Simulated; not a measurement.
## SiCO4 (model structure): convergence and level of theory in optics

Settings are changed, step by step, from a base run on SiCO4 (model structure). The structure is a model built here, which may or may not match a known phase. It was built so: 1 of the 2 C atoms of the cell replaced by Si in the I-42d structure of CO2.

Calculated with an electronic-structure code; DFT, PBE, plane-wave PAW, default files, scalar-relativistic, independent-particle optical response without local fields.

### Step 1. The starting structure

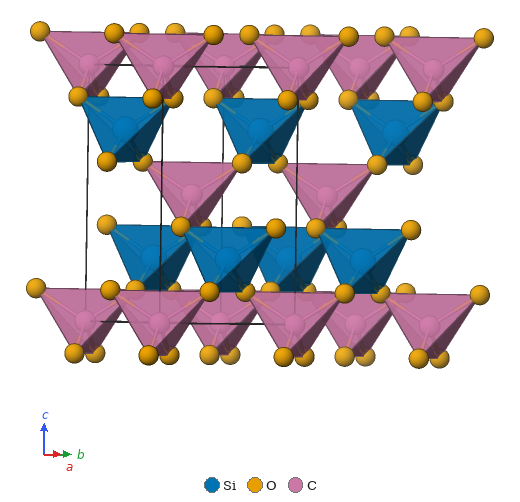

The starting structure, seen slightly off an axis (silicon blue, oxygen orange, carbon pink). 1×2×1 cells are drawn. This picture shows the conventional cell, with its axes. Some periodic images of atoms are drawn too.

### Step 2. Relaxation

The structure was built or cut out here, so it is relaxed before any spectrum is computed.

This step: DFT, PBE, plane-wave PAW, default files, scalar-relativistic, relaxation.

The input, input.yaml:

```yaml
crystal:
  lattice:
    - [-1.9103732, 1.9103732, 3.18327404]
    - [1.9103732, -1.9103732, 3.18327404]
    - [1.9103732, 1.9103732, -3.18327404]
  atoms:
    - { symbol: Si, position: [0.75, 0.25, 0.5] }
    - { symbol: O, position: [0.089, 0.625, 0.964] }
    - { symbol: O, position: [0.875, 0.911, 0.536] }
    - { symbol: O, position: [0.661, 0.125, 0.036] }
    - { symbol: O, position: [0.375, 0.339, 0.464] }
    - { symbol: C, position: [0.0, 0.0, 0.0] }
kpoints:
  mp_grid: { grid: [8, 8, 8] }
scf:
  occupations: { method: fermi_dirac, width: 0.05 }
hamiltonian:
  xc: pbe
  pseudopotentials: { kind: paw }
output:
  forces: true
  stress: true
relax:
  f_tol: 0.02
  max_steps: 50
  cell: {}
```

The run is started by

```console
> dft run input.yaml --threads 2 --pin off --max-ram 5120MiB --backend cpu --events-out ev --progress --plain --runs-dir out
```

Numbers of over 12 decimals in the logs are rounded to 6 here.

Output:

```text
Engine: dft, x86_64-unknown-linux-gnu
Pseudopotentials: kind: paw
Pseudopotential: Si, paw, valence charge 4, recommended cutoff 420 eV (normal), Si.paw
Pseudopotential: O, paw, valence charge 6, recommended cutoff 420 eV (normal), O.paw
Pseudopotential: C, paw, valence charge 4, recommended cutoff 420 eV (normal), C.paw
Functional definition: PBE
  parameter kappa = 0.804
[...]
- [2.214568, -2.214568, 3.300913]
    - [2.214568, 2.214568, -3.300913]
  atoms:
    - { symbol: Si, position: [0.75, 0.250000, 0.5] }
    - { symbol: O, position: [0.022457, 0.662749, 0.921731] }
    - { symbol: O, position: [0.899274, 0.977543, 0.640292] }
    - { symbol: O, position: [0.741019, 0.100726, 0.078269] }
    - { symbol: O, position: [0.337251, 0.258981, 0.359708] }
    - { symbol: C, position: [-1.4387708855579188e-18, -3.4419836828479226e-19, -1.1134903247550288e-18] }
[key lines of the parts left out:]
SCF converged after 5 iterations
Free energy (F): -3157.382746 eV
Fermi energy:    6.285762 eV
P = ⅓ Tr σ = 0.0050 GPa (0.050 kbar)
```

Run time: 23 s. Hardware: 2 threads of AMD EPYC 9R45, shared host; peak memory 0.52 GiB.

Relaxation path:

```
step  energy less that of the first step (eV)  largest force component (eV/Å)  pressure (GPa)  volume (Å³)
   1                                   0.0000                          7.4087           55.03        46.47
   2                                  -3.0515                          3.5800           18.98        52.52
   3                                  -3.3694                          3.4175           19.83        57.18
   4                                  -3.9570                          0.7426           -2.62        59.54
   5                                  -3.9938                          0.2885           -1.27        59.12
   6                                  -4.0004                          0.0064           -0.02        59.07
   7                                  -4.0006                          0.0020            0.03        59.04
   8                                  -4.0006                          0.0030           -0.01        59.05
  9*                                  -4.2773                          0.0260            5.87        59.05
  10                                  -4.3457                          0.0119            3.09        61.50
  11                                  -4.3522                          0.0080            0.20        64.02
  12                                  -4.3511                          0.0070           -0.02        64.18
  13                                  -4.3502                          0.1065            0.51        64.18
  14                                  -4.3509                          0.0026            0.00        64.20
 15*                                  -4.3989                          0.0046            0.32        64.20
  16                                  -4.3990                          0.0067            0.02        64.64
 17*                                  -4.4013                          0.0069            0.03        64.64
  18                                  -4.4009                          0.0003            0.00        64.75
 19*                                  -4.4015                          0.0003            0.00        64.75
```

Relaxation steps marked * repeat the geometry before them on a plane-wave basis chosen anew for their cell, so energy and pressure can jump there. Relaxation step 13 was tried and not accepted.

Forces are held to the 4 operations that the run works with; a distortion that breaks them can't arise in this run.

```
     cell as run  before   after   change
           a (Å)   4.175   4.550   +9.0 %
           b (Å)   4.175   4.550   +9.0 %
           c (Å)   4.175   4.550   +9.0 %
           α (°)  125.54  121.75   -3.0 %
           β (°)  125.54  121.75   -3.0 %
           γ (°)   80.64   86.99   +7.9 %
volume (Å³/atom)    7.74   10.79  +39.3 %
```

The atoms that moved most (Å, as changes of fractional coordinates times the final cell):

```
atom      dx      dy      dz  length
  O4  -0.137   0.325   0.044   0.355
  O3   0.325   0.137  -0.044   0.355
  O2   0.137  -0.325   0.044   0.355
  O5  -0.325  -0.137  -0.044   0.355
```

Final coordinates:

```cif
data_structure
_symmetry_space_group_name_H-M 'P 1'
_symmetry_Int_Tables_number 1
_cell_length_a 4.5502
_cell_length_b 4.5502
_cell_length_c 4.5502
_cell_angle_alpha 121.753
_cell_angle_beta 121.753
_cell_angle_gamma 86.989
_cell_volume 64.75
loop_
_atom_site_label
_atom_site_type_symbol
_atom_site_fract_x
_atom_site_fract_y
_atom_site_fract_z
_atom_site_occupancy
Si1 Si 0.75000 0.25000 0.50000 1
O2 O 0.02246 0.66275 0.92173 1
O3 O 0.89927 0.97754 0.64029 1
O4 O 0.74102 0.10073 0.07827 1
O5 O 0.33725 0.25898 0.35971 1
C6 C 0.00000 0.00000 0.00000 1
```

The relaxation ends with a largest force component of 2.8e-4 eV/Å and a pressure of 0.00 GPa.

### Step 3. Spectrum

With the density converged, the vertical transitions are summed over the zone.

This step: DFT, PBE, plane-wave PAW, default files, scalar-relativistic, independent-particle optical response without local fields.

The input, input.yaml:

```yaml
crystal:
  lattice:
    - [-2.21456781, 2.21456781, 3.3009129476]
    - [2.21456781, -2.21456781, 3.3009129476]
    - [2.21456781, 2.21456781, -3.3009129476]
  atoms:
    - { symbol: Si, position: [0.75, 0.25, 0.5] }
    - { symbol: O, position: [0.0224568369, 0.6627492716, 0.9217305169] }
    - { symbol: O, position: [0.89927368, 0.9775431631, 0.6402924347] }
    - { symbol: O, position: [0.7410187547, 0.10072632, 0.0782694831] }
    - { symbol: O, position: [0.3372507284, 0.2589812453, 0.3597075653] }
    - { symbol: C, position: [0.0, 0.0, 0.0] }
kpoints:
  mp_grid: { grid: [7, 7, 7] }
scf:
  occupations: { method: fixed }
hamiltonian:
  xc: pbe
  pseudopotentials: { kind: paw }
output:
  optics:
    e_range: [0, 25]
    de: 0.05
    sigma: 0.1
    nscf_kmesh: { grid: [8, 8, 8] }
    bands: auto
```

Output:

```text
[...]
Crystal: 6 atoms, lattice volume = 64.755 Å³
Basis set: ecut = 420 eV, 1267 PW (Γ)
Bands: 22, of which v1, the nominal top of the filled ones, is band 16 counted from 1 (15 counted from 0)
[...]
k-points: 52 of 343 (time reversal used)
[...]
SCF 1 converged in 9 iterations: F = -3157.382813 eV  dr2 = 9.24e-13
[...]
SCF converged after 9 iterations
Free energy (F): -3157.382813 eV
[...]
Fermi energy:    2.732011 eV
[...]
(head of the table of spectra)
# eps_inf(xx yy zz) = 2.843723 2.843723 2.776925
# eps_inf_bands = all
# eps_inf_summed_bands(xx yy zz) = 2.820012 2.820012 2.752862
# eps_inf_completed(xx yy zz) = 2.843723 2.843723 2.776925
# k_sum = mesh_cells
# eps2_relative_error = 0.0011
# eps_inf_relative_error = 0.0038
# f_sum_n_eff(xx yy zz) = 24.104694 24.104694 24.020748 of n_electrons = 32.000000
# f_sum_n_eff_momentum_only(xx yy zz) = 23.519732 23.519732 23.436078
# n_bands = 73
# n_bands_set_by = photon_energy
# valid_up_to_ev = 48.545036
# evaluated_top_ev = 73.200000
# all_electron_strengths = true
# band_completion = completed
# lanczos_steps = 5
# wanted_up_to_ev = 35.082117
# change_inside_cells = 0.0001 (estimated)
```

Wall time 23 s (2 threads); peak memory 1.4 GiB; 46 s of CPU time.

Numbers from this step:

| Property | Result |
| --- | --- |
| electronic dielectric constant ε∞, mean over x, y and z (by symmetry where fewer were run) | 2.821 |
| absorption onset, first axis (α over 10⁴ cm⁻¹, or the direct gap if that lies higher) | 7.840 eV |
| main peak of Im epsilon, first axis | 9.233 eV |
| least direct gap on the mesh | 7.172 eV |
| bands summed | 73 |
| spectra valid up to | 48.55 eV |
| program's estimate of the k-sum error in Im epsilon | 0.11 % |
| electrons in the f-sum | 24.10 |

The Im ε has structure finer than the step of the table below, so its rows give means over 1 eV, whole bins alone (the curve runs from 0 to 25 eV). Peaks (eV: height): E ∥ x or y 9.2: 5.22, 12.4: 2.95, 15.3: 4.30, 16.1: 3.51, 16.9: 3.39, 17.9: 2.59; E ∥ z 9.3: 5.98, 11.1: 4.21, 15.4: 4.28, 18.0: 2.69.

The Im ε by photon energy; means over each step:

```
photon energy (eV)  E ∥ x or y    E ∥ z
                 6           0        0
                 7     0.00338  0.00222
                 8       0.452    0.574
                 9        3.77     3.58
                10        4.02     3.23
                11        2.67     3.78
                12        2.33     2.38
                13        2.39     1.77
                14        2.50     1.52
                15        2.95     2.47
                16        3.10     2.72
                17        2.37     1.86
                18        2.08     2.35
                19        1.35     1.89
                20        1.16     1.66
                21        1.09     1.01
                22       0.732    0.786
                23       0.695    0.794
                24       0.757    0.734
```

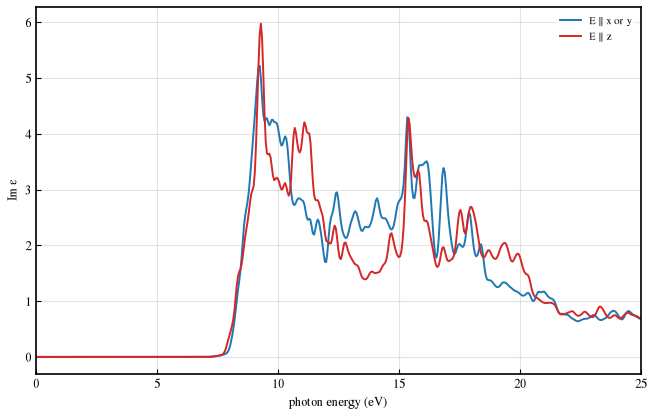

Im ε against photon energy.

### Step 4. Functional revpbe

Against step 3, at the same geometry, the functional changes.

This step: DFT, revPBE, plane-wave PAW, default files, scalar-relativistic, independent-particle optical response without local fields.

input.yaml, as its differences from that of step 3:

```diff
@@ -17,3 +17,3 @@
 hamiltonian:
-  xc: pbe
+  xc: revpbe
   pseudopotentials: { kind: paw }
```

Total energies of two functionals don't compare.

Output:

```text
[...]
Crystal: 6 atoms, lattice volume = 64.755 Å³
Basis set: ecut = 420 eV, 1267 PW (Γ)
Bands: 22, of which v1, the nominal top of the filled ones, is band 16 counted from 1 (15 counted from 0)
[...]
k-points: 52 of 343 (time reversal used)
[...]
SCF 1 converged in 9 iterations: F = -3165.573393 eV  dr2 = 2.10e-12
[...]
SCF converged after 9 iterations
Free energy (F): -3165.573393 eV
[...]
Fermi energy:    2.847824 eV
[...]
(head of the table of spectra)
# eps_inf(xx yy zz) = 2.812643 2.812643 2.744803
# eps_inf_bands = all
# eps_inf_summed_bands(xx yy zz) = 2.789188 2.789188 2.721005
# eps_inf_completed(xx yy zz) = 2.812643 2.812643 2.744803
# k_sum = mesh_cells
# eps2_relative_error = 0.0011
# eps_inf_relative_error = 0.0037
# f_sum_n_eff(xx yy zz) = 24.168742 24.168742 24.087253 of n_electrons = 32.000000
# f_sum_n_eff_momentum_only(xx yy zz) = 23.530179 23.530179 23.445685
# n_bands = 73
# n_bands_set_by = photon_energy
# valid_up_to_ev = 48.758852
# evaluated_top_ev = 73.400000
# all_electron_strengths = true
# band_completion = completed
# lanczos_steps = 6
# wanted_up_to_ev = 36.050000
# change_inside_cells = 0.0001 (estimated)
```

Wall time 24 s (2 threads); peak memory 1.4 GiB; 47 s of CPU time.

Read-outs, printed or worked out from the files:

```
electronic dielectric constant ε∞, mean over x, y and z (by symmetry where fewer were run) : 2.790
absorption onset, first axis (α over 10⁴ cm⁻¹, or the direct gap if that lies higher)      : 7.967 eV
main peak of Im epsilon, first axis                                                        : 9.322 eV
least direct gap on the mesh                                                               : 7.340 eV
spectra valid up to                                                                        : 48.76 eV
electrons in the f-sum                                                                     : 24.17
```

The Im ε, E ∥ x or y has structure finer than the step of the table below, so its rows give means over 1 eV, whole bins alone (the curve runs from 0 to 25 eV). Peaks (eV: height): base run 9.2: 5.22, 12.4: 2.95, 15.3: 4.30, 16.1: 3.51, 16.9: 3.39, 17.9: 2.59; functional revpbe 9.3: 5.22, 12.6: 2.78, 15.4: 4.50, 17.0: 3.15.

The runs together, line E ∥ x or y. Im ε, E ∥ x or y against photon energy; means over each step:

```
photon energy (eV)  base run  functional revpbe
                 6         0                  0
                 7   0.00338            0.00124
                 8     0.452              0.259
                 9      3.77               3.46
                10      4.02               4.11
                11      2.67               2.77
                12      2.33               2.20
                13      2.39               2.36
                14      2.50               2.39
                15      2.95               2.87
                16      3.10               3.26
                17      2.37               2.37
                18      2.08               2.11
                19      1.35               1.37
                20      1.16               1.19
                21      1.09               1.09
                22     0.732              0.794
                23     0.695              0.689
                24     0.757              0.742
```

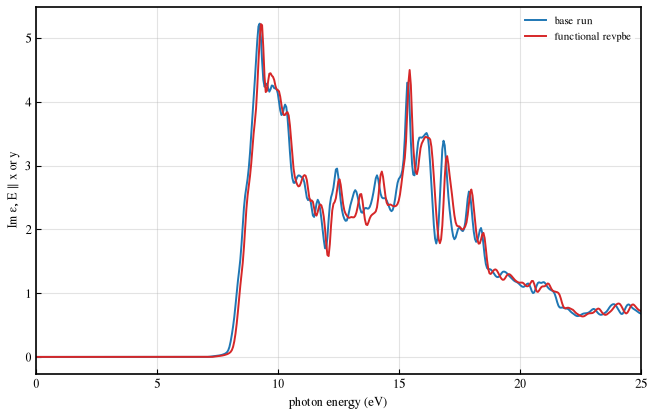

Im ε, E ∥ x or y against photon energy.

ε∞ goes from 2.82 to 2.79, the least direct gap goes from 7.17 to 7.34 eV, the onset goes from 7.84 to 7.97 eV and the main peak goes from 9.23 to 9.32 eV, at about the same cost.

### Step 5. One more variant

In this try the input is made faulty on purpose, to show what that does.

This step: DFT, PBE, plane-wave PAW, default files, scalar-relativistic, independent-particle optical response without local fields.

input.yaml, as its differences from that of step 4:

```diff
@@ -16,4 +16,5 @@
   occupations: { method: fixed }
+  max_iter: 60
 hamiltonian:
-  xc: revpbe
+  xc: pbe
   pseudopotentials: { kind: paw }
@@ -23,3 +24,3 @@
     de: 0.05
-    sigma: 0.1
+    sigma: "0.1 ev"
     nscf_kmesh: { grid: [8, 8, 8] }
```

Output:

```text
Error: YAML parse error: error: line 25 column 12: unknown unit factor `ev` — a unit is read by its exact case: `eV` is a unit here, `ev` is not
  --> <input>:25:12
   |
23 |     e_range: [0, 25]
24 |     de: 0.05
25 |     sigma: "0.1 ev"
   |            ^ unknown unit factor `ev` — a unit is read by its exact case: `eV` is a unit here, `ev` is not
26 |     nscf_kmesh: { grid: [8, 8, 8] }
27 |     bands: auto
   |
```

The job ended after 0.02 s (2 threads; peak memory 0.031 GiB).

The run ended with an error.

The program's message: “Error: YAML parse error: error: line 25 column 12: unknown unit factor `ev` — a unit is read by its exact case: `eV` is a unit here, `ev` is not”

The change that led to it: output.optics.sigma = "0.1 ev".

The base run's input doesn't have this fault.

### Step 6. Cutoff, 250 eV

The plane-wave cutoff bounds the basis of the wave functions.

input.yaml, as its differences from that of step 5:

```diff
@@ -16,3 +16,2 @@
   occupations: { method: fixed }
-  max_iter: 60
 hamiltonian:
@@ -20,2 +19,4 @@
   pseudopotentials: { kind: paw }
+basis:
+  ecutwfc: 250
 output:
@@ -24,3 +25,3 @@
     de: 0.05
-    sigma: "0.1 ev"
+    sigma: 0.1
     nscf_kmesh: { grid: [8, 8, 8] }
```

Output:

```text
Warning: basis.ecutwfc = 250 eV is below the records' recommended 420 eV, and the density's cutoff is lower with it unless basis.ecutrho_ratio is high enough to keep the records' density cutoff: compare with a run at a higher cutoff
[...]
Crystal: 6 atoms, lattice volume = 64.755 Å³
Basis set: ecut = 250 eV, 561 PW (Γ)
Bands: 22, of which v1, the nominal top of the filled ones, is band 16 counted from 1 (15 counted from 0)
[...]
k-points: 52 of 343 (time reversal used)
[...]
SCF 1 converged in 10 iterations: F = -3149.184756 eV  dr2 = 2.92e-13
[...]
SCF converged after 10 iterations
Free energy (F): -3149.184756 eV
[...]
Fermi energy:    2.737613 eV
[...]
(head of the table of spectra)
# eps_inf(xx yy zz) = 2.845916 2.845916 2.777065
# eps_inf_bands = all
# eps_inf_summed_bands(xx yy zz) = 2.822850 2.822850 2.753647
# eps_inf_completed(xx yy zz) = 2.845916 2.845916 2.777065
# k_sum = mesh_cells
# eps2_relative_error = 0.0013
# eps_inf_relative_error = 0.0038
# f_sum_n_eff(xx yy zz) = 23.945675 23.945675 23.861102 of n_electrons = 32.000000
# f_sum_n_eff_momentum_only(xx yy zz) = 23.990508 23.990508 23.887789
# n_bands = 73
# n_bands_set_by = photon_energy
# valid_up_to_ev = 48.695743
# evaluated_top_ev = 73.800000
# all_electron_strengths = true
# band_completion = completed
# lanczos_steps = 4
# wanted_up_to_ev = 35.082117
# change_inside_cells = 0.0001 (estimated)
```

The job ended after 16 s (2 threads; peak memory 1.3 GiB; 31 s of CPU time).

This step gave:

- electronic dielectric constant ε∞, mean over x, y and z (by symmetry where fewer were run): 2.823
- absorption onset, first axis (α over 10⁴ cm⁻¹, or the direct gap if that lies higher): 7.647 eV
- main peak of Im epsilon, first axis: 9.160 eV
- least direct gap on the mesh: 6.951 eV
- spectra valid up to: 48.70 eV
- program's estimate of the k-sum error in Im epsilon: 0.13 %
- electrons in the f-sum: 23.95

[end of part 1 of 2]

[Logs are printed without paths, hosts, clocks, repeated set-up lines and the standing remarks that a program may print on its own settings, such as how far it seeks lower states.]

[Hosts, paths, dates, database ids (printed as entryN), source tags and the programs' standing remarks are cut or masked in the printed files.]
